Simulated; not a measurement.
Geometry relaxation of HBr

The run: geometry relaxation of HBr. Method and program: RKS PBE0-D4/def2-TZVP.

Figures and captions count atoms from 1; the log counts them from 0 in places.

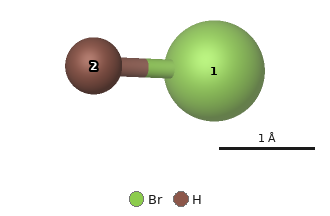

The structure as given in the input (ball-and-stick view, seen at a tilt; atoms are numbered from 1 in the order of the input). Bond lengths as drawn: Br–H 1.43 Å.

**Input file**
```yaml
crystal:
  periodic: [false, false, false]
  atoms:
    - {symbol: Br, position_ang: [-0.692141, -0.164674, -2.868092]}
    - {symbol: H, position_ang: [0.331116, 0.144872, -1.911435]}
basis:
  gaussian: {orbitals: def2-TZVP}
hamiltonian: {xc: pbe0, dispersion: d4}
relax: {f_tol: 0.005, max_steps: 200}
```

Command:
```bash
dft run in.yaml --threads 4 --pin off --events-out ev --progress --plain --max-ram 9574MiB
```

**What the program printed**
```
Functional definition: PBE0
  name "PBE0"
  cite "Adamo & Barone, J. Chem. Phys. 110, 6158 (1999) doi:10.1063/1.478522"
  cite "Perdew, Burke & Ernzerhof, Phys. Rev. Lett. 77, 3865 (1996) doi:10.1103/PhysRevLett.77.3865"
  parent pbe
  parameter a = 0.25
  parameter kappa = 0.804
  parameter beta = 0.06672455060314922
  exchange = (1 - a)*pbe_x(kappa = kappa, mu = beta*pi^2/3) + a*exact_x
  correlation = pbe_c(beta = beta)
457 factors; their error is unknown
mean field evaluation 1: about -70054.0263 eV, gradient 6.5e0 eV
mean field evaluation 2: about -70054.0910 eV, gradient 3.6e0 eV
mean field evaluation 4: about -70054.1295 eV, gradient 6.9e-2 eV
mean field evaluation 8: about -70054.5703 eV, gradient 4.0e-3 eV
mean field -70054.57026708 eV, -2574.4579726220 hartree, gradient 2.4e-5 eV, S^2 0.000000; 0 other end points of the search recorded, 0 dependent functions left out
the calculation of the forces begins
reference -70054.57028437 eV, -2574.4579732574 hartree; 18, 18 occupied and 36, 36 virtual orbitals, 457 factors
relax step   1: F+E_penalty+E_count = -70054.57579105 eV  Δ(F+E_penalty+E_count) = +0.000e0 eV  max|allowed force component| = 2.519e-1 eV/Å  Δτ_max = 0.0000 Å  (23 SCF iters, accepted)
these checks for a lower state are left out or cut short: starts, cluster_reference, orbital_swaps, neighbouring_geometries, increment
457 factors; their error is unknown
mean field evaluation 16: about -70054.1321 eV, gradient 5.5e-4 eV
mean field -70054.57271180 eV, -2574.4580624638 hartree, gradient 9.2e-6 eV, S^2 0.000000; 0 other end points of the search recorded, 0 dependent functions left out
the calculation of the forces begins
reference -70054.57272908 eV, -2574.4580630988 hartree; 18, 18 occupied and 36, 36 virtual orbitals, 457 factors
relax step   2: F+E_penalty+E_count = -70054.57823189 eV  Δ(F+E_penalty+E_count) = -2.441e-3 eV  max|allowed force component| = 4.278e-2 eV/Å  Δτ_max = 0.0059 Å  (28 SCF iters, accepted)
these checks for a lower state are left out or cut short: starts, cluster_reference, orbital_swaps, neighbouring_geometries, increment
457 factors; their error is unknown
mean field -70054.57278216 eV, -2574.4580650494 hartree, gradient 9.1e-6 eV, S^2 0.000000; 0 other end points of the search recorded, 0 dependent functions left out
the calculation of the forces begins
reference -70054.57279943 eV, -2574.4580656843 hartree; 18, 18 occupied and 36, 36 virtual orbitals, 457 factors
relax step   3: F+E_penalty+E_count = -70054.57830147 eV  Δ(F+E_penalty+E_count) = -6.958e-5 eV  max|allowed force component| = 5.093e-4 eV/Å  Δτ_max = 0.0012 Å  (29 SCF iters, accepted)
457 factors; their error is unknown
mean field evaluation 32: about -70054.1322 eV, gradient 1.2e-4 eV
```

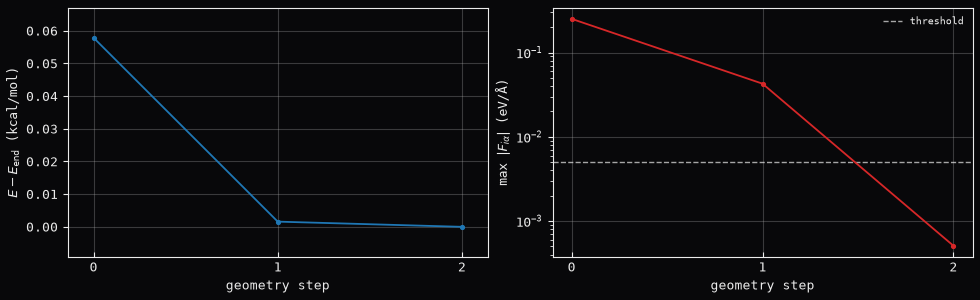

Progress of the relaxation, step by step (the first geometry is step 0 here and step 1 in the log). After 2 geometry steps the energy has fallen by 0.06 kcal/mol. The largest force component goes from 0.25 to 0.00051 eV/Å. The largest moves after the best rigid fit, 0.007 Å, are those of Br1 and H2. Largest moves by element: H 0.007 Å, Br 0.007 Å. Among the contacts that change: Br1–H2 1.435 → 1.421 Å. (Atoms are counted from 1 in the order of the input.)

```
mean field -70054.57278216 eV, -2574.4580650494 hartree, gradient 9.1e-6 eV, S^2 0.000000; 1 other end points of the search recorded, 0 dependent functions left out
the calculation of the forces begins
reference -70054.57279943 eV, -2574.4580656843 hartree; 18, 18 occupied and 36, 36 virtual orbitals, 457 factors
Total energy: -70054.57831874 eV, -2574.4582685152 hartree
Atom 0 at    -0.687121    -0.163155    -2.863399 Å, force    -0.000509    -0.000154    -0.000476 eV/Å
Atom 1 at     0.326096     0.143353    -1.916128 Å, force     0.000509     0.000154     0.000476 eV/Å
Dipole moment:     0.141467     0.042795     0.132260 e Å
```

**Trajectory as extended XYZ (Å, eV, eV/Å), 3 frames, from step=1 to step=3**
```
2
Properties=species:S:1:pos:R:3:forces:R:3 step=1 energy=-70054.57579
Br   -0.6921   -0.1647   -2.8681    0.2519   0.0762   0.2355
H     0.3311    0.1449   -1.9114   -0.2519  -0.0762  -0.2355
2
Properties=species:S:1:pos:R:3:forces:R:3 step=2 energy=-70054.57823
Br   -0.6880   -0.1634   -2.8642    0.0428   0.0129   0.0400
H     0.3269    0.1436   -1.9153   -0.0428  -0.0129  -0.0400
2
Properties=species:S:1:pos:R:3:forces:R:3 step=3 energy=-70054.57830
Br   -0.6871   -0.1632   -2.8634   -0.0005  -0.0002  -0.0005
H     0.3261    0.1434   -1.9161    0.0005   0.0002   0.0005
```

**Key numbers**

- outcome: converged
- total energy: −70054.5783 eV
- mean-field energy: −70054.5728 eV
- dispersion energy: −0.0055 eV
- SCF solution under orbital rotations: stable
- largest force (length of the vector) at the end: 0.001 eV/Å
- dipole moment: 0.95 D
- hardware: 4 threads of Intel Xeon, 31 GiB of memory available, shared host
- wall time: 0.8 s (CPU time 2.1 s)
- peak memory: 0.43 GiB
